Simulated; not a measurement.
## Phonon calculation, with input and output: BN (part 1 of 2)

The run: phonon calculation of BN (R3m, 4 atoms in the cell). Method and program: DFT PBE, scalar-relativistic, plane waves, PAW, PAW set soft_1, no spin polarisation.

The structure derives from a Materials Project entry.

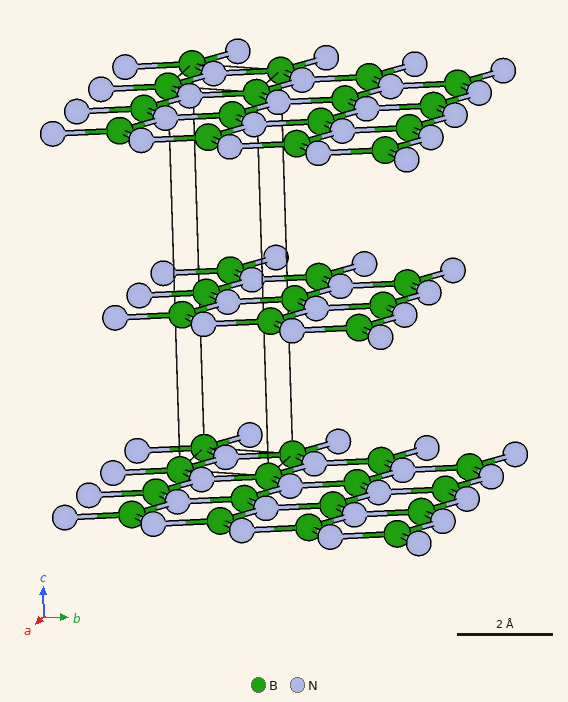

The structure as given in the input (ball-and-stick view of the cell of the calculation, repeated 3 × 3 × 1, seen slightly off an axis; bonded neighbours outside the cell are drawn too). Near neighbours in the crystal (not all of them lie inside the picture): B has 3 N at 1.45 Å; N has 3 B at 1.45 Å.

The input:
```yaml
crystal:
  lattice:
    - [1.2557892292, -2.1750907486, 0.0]
    - [2.5115784584, 0.0, 0.0]
    - [1.2557892292, -0.7250302496, 8.4583929188]
  atoms:
    - { symbol: B, position: [0.5002214053, 0.5002214053, 0.4993357841] }
    - { symbol: B, position: [0.0002214053, 0.0002214053, 0.9993357841] }
    - { symbol: "N", position: [0.8335620947, 0.8335620947, 0.4993137159] }
    - { symbol: "N", position: [0.3335620947, 0.3335620947, 0.9993137159] }
basis:
  ecutwfc: 520.0
kpoints:
  mp_grid: { grid: [12, 12, 10] }
hamiltonian:
  xc: pbe
  pseudopotentials: { kind: paw, paw: { folder: soft_1 } }
scf:
  occupations: { method: gaussian, width: 0.05 }
output:
  eigenvalues: true
phonons:
  method: fd
  supercell: [1, 1, 1]
  amplitude: 0.02
  eigenvectors: true
  dielectric: false
```

Run on 1 thread of Arm Neoverse N1, 98 GiB of memory available, shared host.

Launched with:
```bash
dft run input.yaml --threads 1 --pin off --max-ram 2048MiB --backend cpu --events-out ev --progress --plain --runs-dir out
```

Log:
```
Warning: crystal.symmetry: narrowed to the stabiliser of the k-point mesh — unitary ops 12 → 4; excluded 8 operations that carry a point of the 12×12×10 mesh (shift [0, 0, 0]) off the mesh (the run samples exactly the mesh kpoints.mp_grid names, as under crystal.symmetry.detect: false, and its converged state has the mesh's symmetry, not the crystal's; ε∞, the Born charges and the force constants of a linear response (`dielectric:` by the response, `phonons.method: dfpt`) are averaged over those of the crystal's operations that the state keeps within a tolerance, where `mesh_tensors`, `unaveraged_element` or `gamma_mean_max_change_ev_ang2` stands beside them; a row that `dielectric.field_direction` solves alone is averaged likewise, with nothing beside; a Γ-centred mesh of equal divisions is mapped onto itself by every operation and keeps the whole group, as does a half-shifted one under kpoints.further_shifts: images)
Engine: dft, aarch64-unknown-linux-gnu
Pseudopotentials: kind: paw
Pseudopotential: B, paw, valence charge 3, recommended cutoff 420 eV (normal), [file]
Pseudopotential: N, paw, valence charge 5, recommended cutoff 420 eV (normal), [file]
Functional definition: PBE
  parameter kappa = 0.804
  parameter beta = 0.06672455060314922
  exchange = pbe_x(kappa = kappa, mu = beta*pi^2/3)
  correlation = pbe_c(beta = beta)
Crystal: 4 atoms, lattice volume = 46.207 Å³
Basis set: ecut = 520 eV, 1261 PW (Γ), exchange–correlation on 40×40×128 points (8 copies of the dense FFT grid, shifted against one another)
Bands: 12, of which v1, the nominal top of the filled ones, is band 8 counted from 1 (7 counted from 0)
Symmetry: 4 space group operations
k-points: 398 of 1440 (time reversal used)
Non-local potential: B, projectors of the file, l = 0: 2, l = 1: 2, l = 2: 1
Non-local potential: N, projectors of the file, l = 0: 2, l = 1: 2, l = 2: 1
PAW form: soft (Blöchl's): semilocal exchange-correlation on the pseudo side does not see the compensation charge
PAW one-centre angular grid: B, 110 points (default); XC on 64 Gauss nodes
PAW one-centre angular grid: N, 110 points (default); XC on 64 Gauss nodes
Initial density: superposition of atomic densities (chi_scale 0.1, normalization cell, long waves kept (reshape's long-wave potential 0.03 eV rms))
Initial wavefunctions: pseudopotential atomic-orbital guess
Functional: x = pbe(κ = 0.804, μ = 0.2195149727645171), c = pbe(β = 0.06672455060314922)
SCF iter   1: F=—  HF=-1087.696372 eV  |F-HF|=—  |Δ(HF+E_count)|=         —  Δρ=1.29e-1  dr2=7.90e0  ethr=3.10e-3  ⟨swp⟩=6.4  Hψ=30202  notcnv=0
preconditioner: auto → none  [insulator: Δε(μ)=6.061 eV  Ē_g=16.855 eV  σ=0.050 eV  W_gap=1.00  n_scr=6 (ndim 8)  ℏωp=21.9 eV  f_vac=0.109  D(μ)=0.00/eV (n_scr^D=0)  ε∞_Penn≈2.7]
SCF iter   2: F=—  HF=-1085.163190 eV  |F-HF|=—  |Δ(HF+E_count)|=    2.53e0  Δρ=6.33e-2  dr2=1.02e0  ethr=3.10e-3  ⟨swp⟩=3.5  Hψ=15105  notcnv=0
SCF iter   3: F=—  HF=-1084.894328 eV  |F-HF|=—  |Δ(HF+E_count)|=   2.69e-1  Δρ=2.06e-2  dr2=1.13e-1  ethr=3.10e-3  ⟨swp⟩=2.2  Hψ=10459  notcnv=0
SCF iter   4: F=—  HF=-1084.879961 eV  |F-HF|=—  |Δ(HF+E_count)|=   1.44e-2  Δρ=6.99e-3  dr2=1.18e-2  ethr=7.06e-4  ⟨swp⟩=2.4  Hψ=8605  notcnv=0
SCF iter   5: F=—  HF=-1084.880220 eV  |F-HF|=—  |Δ(HF+E_count)|=   2.58e-4  Δρ=9.51e-4  dr2=1.81e-4  ethr=7.37e-5  ⟨swp⟩=2.9  Hψ=9144  notcnv=0
SCF iter   6: F=—  HF=-1084.880293 eV  |F-HF|=—  |Δ(HF+E_count)|=   7.37e-5  Δρ=1.02e-4  dr2=3.23e-6  ethr=1.13e-6  ⟨swp⟩=2.1  Hψ=7708  notcnv=0
SCF iter   7: F=—  HF=-1084.880314 eV  |F-HF|=—  |Δ(HF+E_count)|=   2.12e-5  Δρ=1.46e-5  dr2=8.64e-8  ethr=2.02e-8  ⟨swp⟩=2.6  Hψ=8160  notcnv=0
SCF iter   8: F=—  HF=-1084.880315 eV  |F-HF|=—  |Δ(HF+E_count)|=   1.64e-7  Δρ=4.48e-6  dr2=8.02e-9  ethr=5.40e-10  ⟨swp⟩=2.9  Hψ=8031  notcnv=0
SCF iter   9: F=-1084.880315 eV  HF=-1084.880315 eV  |F-HF|=9.62e-11  |Δ(HF+E_count)|=   1.92e-9  Δρ=3.79e-7  dr2=2.21e-11  ethr=6.25e-12  ⟨swp⟩=6.1  Hψ=24824  notcnv=0
the search or the solves at the SCF's close seem to have found levels that the self-consistency loop had missed (the run counts 2). By its estimate they hold under 1e-12 electrons; where the run keeps them, the occupations were computed again with them
SCF 1 converged in 9 iterations: F = -1084.880315 eV  dr2 = 2.21e-11
  greatest PAW one-centre occupation: 0.798 electrons in one spin orbital (limit 2), on the N atom at site 3 (counted from 0), in its partial waves of l = 0
Symmetry: 2 space group operations
Initial density: handed on by an earlier stage of this run
Initial wavefunctions: those handed on with the density
iter 1 solved again at ethr=5.39e-6 eV; its pass at ethr=3.10e-3 eV (dr2=8.63e-4 eV) is discarded
SCF iter   1: F=—  HF=-1084.877515 eV  |F-HF|=—  |Δ(HF+E_count)|=         —  Δρ=1.92e-3  dr2=8.87e-4  ethr=5.39e-6  ⟨swp⟩=1.8  Hψ=37041  notcnv=0
preconditioner: auto → none  [insulator: Δε(μ)=4.365 eV  Ē_g=15.321 eV  σ=0.050 eV  W_gap=1.00  n_scr=6 (ndim 8)  ℏωp=21.9 eV  f_vac=0.237  D(μ)=0.00/eV (n_scr^D=0)  ε∞_Penn≈3.0]
SCF iter   2: F=—  HF=-1084.877465 eV  |F-HF|=—  |Δ(HF+E_count)|=   4.99e-5  Δρ=8.37e-4  dr2=1.78e-4  ethr=5.39e-6  ⟨swp⟩=2.3  Hψ=6424  notcnv=0
SCF iter   3: F=—  HF=-1084.877486 eV  |F-HF|=—  |Δ(HF+E_count)|=   2.11e-5  Δρ=3.87e-4  dr2=4.70e-5  ethr=1.11e-6  ⟨swp⟩=2.9  Hψ=7003  notcnv=0
SCF iter   4: F=—  HF=-1084.877510 eV  |F-HF|=—  |Δ(HF+E_count)|=   2.39e-5  Δρ=6.17e-5  dr2=1.46e-6  ethr=2.94e-7  ⟨swp⟩=2.3  Hψ=6790  notcnv=0
SCF iter   5: F=—  HF=-1084.877510 eV  |F-HF|=—  |Δ(HF+E_count)|=   2.26e-7  Δρ=1.50e-5  dr2=6.81e-8  ethr=9.15e-9  ⟨swp⟩=2.1  Hψ=6576  notcnv=0
SCF iter   6: F=—  HF=-1084.877510 eV  |F-HF|=—  |Δ(HF+E_count)|=   4.57e-8  Δρ=1.70e-6  dr2=8.77e-10  ethr=4.26e-10  ⟨swp⟩=2.4  Hψ=7552  notcnv=0
SCF iter   7: F=—  HF=-1084.877510 eV  |F-HF|=—  |Δ(HF+E_count)|=  3.13e-10  Δρ=1.16e-6  dr2=5.22e-10  ethr=1.00e-12  ⟨swp⟩=5.0  Hψ=18436  notcnv=0
SCF iter   8: F=-1084.877510 eV  HF=-1084.877510 eV  |F-HF|=2.27e-12  |Δ(HF+E_count)|=  1.50e-10  Δρ=1.37e-7  dr2=3.17e-12  ethr=1.00e-12  ⟨swp⟩=3.0  Hψ=19602  notcnv=0
SCF 2 converged in 8 iterations: F = -1084.877510 eV  dr2 = 3.17e-12
  greatest PAW one-centre occupation: 0.798 electrons in one spin orbital (limit 2), on the N atom at site 2 (counted from 0), in its partial waves of l = 0
iter 1 solved again at ethr=2.32e-8 eV; its pass at ethr=3.10e-3 eV (dr2=3.71e-6 eV) is discarded
SCF iter   1: F=—  HF=-1084.877510 eV  |F-HF|=—  |Δ(HF+E_count)|=         —  Δρ=1.53e-4  dr2=5.04e-6  ethr=2.32e-8  ⟨swp⟩=3.1  Hψ=36165  notcnv=0
preconditioner: auto → none  [insulator: Δε(μ)=4.364 eV  Ē_g=15.322 eV  σ=0.050 eV  W_gap=1.00  n_scr=6 (ndim 8)  ℏωp=21.9 eV  f_vac=0.237  D(μ)=0.00/eV (n_scr^D=0)  ε∞_Penn≈3.0]
SCF iter   2: F=—  HF=-1084.877537 eV  |F-HF|=—  |Δ(HF+E_count)|=   2.71e-5  Δρ=6.94e-5  dr2=7.67e-7  ethr=2.32e-8  ⟨swp⟩=2.0  Hψ=7324  notcnv=0
SCF iter   3: F=—  HF=-1084.877537 eV  |F-HF|=—  |Δ(HF+E_count)|=   2.76e-7  Δρ=3.22e-5  dr2=1.63e-7  ethr=4.80e-9  ⟨swp⟩=2.6  Hψ=8331  notcnv=0
SCF iter   4: F=—  HF=-1084.877537 eV  |F-HF|=—  |Δ(HF+E_count)|=   9.27e-8  Δρ=4.25e-6  dr2=3.95e-9  ethr=1.02e-9  ⟨swp⟩=2.4  Hψ=7509  notcnv=0
SCF iter   5: F=—  HF=-1084.877537 eV  |F-HF|=—  |Δ(HF+E_count)|=   3.17e-9  Δρ=1.04e-6  dr2=2.48e-9  ethr=2.47e-11  ⟨swp⟩=2.1  Hψ=7329  notcnv=0
SCF iter   6: F=-1084.877537 eV  HF=-1084.877537 eV  |F-HF|=1.55e-11  |Δ(HF+E_count)|=  6.83e-10  Δρ=2.53e-7  dr2=1.54e-11  ethr=1.00e-12  ⟨swp⟩=3.4  Hψ=19568  notcnv=0
SCF 3 converged in 6 iterations: F = -1084.877537 eV  dr2 = 1.54e-11
Symmetry: 1 space group operations
k-points: 724 of 1440 (time reversal used)
iter 1 solved again at ethr=1.05e-5 eV; its pass at ethr=3.10e-3 eV (dr2=1.67e-3 eV) is discarded
SCF iter   1: F=—  HF=-1084.872957 eV  |F-HF|=—  |Δ(HF+E_count)|=         —  Δρ=2.83e-3  dr2=1.78e-3  ethr=1.05e-5  ⟨swp⟩=1.9  Hψ=67997  notcnv=0
preconditioner: auto → none  [insulator: Δε(μ)=4.368 eV  Ē_g=15.323 eV  σ=0.050 eV  W_gap=1.00  n_scr=6 (ndim 8)  ℏωp=21.9 eV  f_vac=0.237  D(μ)=0.00/eV (n_scr^D=0)  ε∞_Penn≈3.0]
SCF iter   2: F=—  HF=-1084.872365 eV  |F-HF|=—  |Δ(HF+E_count)|=   5.92e-4  Δρ=1.10e-3  dr2=2.23e-4  ethr=1.05e-5  ⟨swp⟩=2.3  Hψ=12138  notcnv=0
SCF iter   3: F=—  HF=-1084.872323 eV  |F-HF|=—  |Δ(HF+E_count)|=   4.27e-5  Δρ=1.30e-4  dr2=2.63e-6  ethr=1.39e-6  ⟨swp⟩=2.2  Hψ=13381  notcnv=0
SCF iter   4: F=—  HF=-1084.872345 eV  |F-HF|=—  |Δ(HF+E_count)|=   2.20e-5  Δρ=5.33e-5  dr2=9.88e-7  ethr=1.64e-8  ⟨swp⟩=2.0  Hψ=14224  notcnv=0
SCF iter   5: F=—  HF=-1084.872344 eV  |F-HF|=—  |Δ(HF+E_count)|=   1.73e-7  Δρ=1.09e-5  dr2=3.00e-8  ethr=6.17e-9  ⟨swp⟩=2.1  Hψ=14040  notcnv=0
SCF iter   6: F=—  HF=-1084.872344 eV  |F-HF|=—  |Δ(HF+E_count)|=   9.41e-9  Δρ=1.53e-6  dr2=4.63e-10  ethr=1.87e-10  ⟨swp⟩=2.2  Hψ=13670  notcnv=0
SCF iter   7: F=-1084.872344 eV  HF=-1084.872344 eV  |F-HF|=7.05e-12  |Δ(HF+E_count)|=  4.17e-10  Δρ=2.82e-7  dr2=2.25e-11  ethr=1.00e-12  ⟨swp⟩=5.0  Hψ=31186  notcnv=0
SCF 4 converged in 7 iterations: F = -1084.872344 eV  dr2 = 2.25e-11
iter 1 solved again at ethr=4.10e-7 eV; its pass at ethr=3.10e-3 eV (dr2=6.55e-5 eV) is discarded
```

Cost: the PBE phonon run behind this took 10 min on one thread of Arm Neoverse N1. The machine was shared with other jobs. The program was a development build.
